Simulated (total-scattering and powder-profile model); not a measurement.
# A simulated diffractometer scan of Mn₃O₄

Hausmannite (Mn₃O₄) (space group I4₁/amd, No. 141); a = 5.765 Å and c = 9.442 Å. The scan is simulated, not measured: kinematic lines for Cu Kα₁ and Kα₂ radiation, an instrument's peak width, crystallites of 40 nm, a background and counting noise; each point is the mean of four steps.

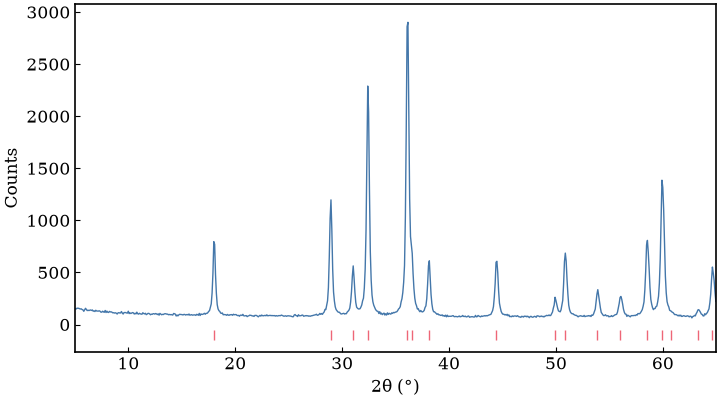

The ticks mark the lines that reach 0.4 % of the strongest. Of the 15 that reach 3 % of the strongest, 14 form maxima of their own and one merges with a neighbour. The highest peak, at 36.12°, is (211) with d = 2.487 Å. Kα₂ sets a second peak of half the height beside each line, 0.16° higher for (224) at 59.9°, where a line is 0.28° wide, so that the two merge.
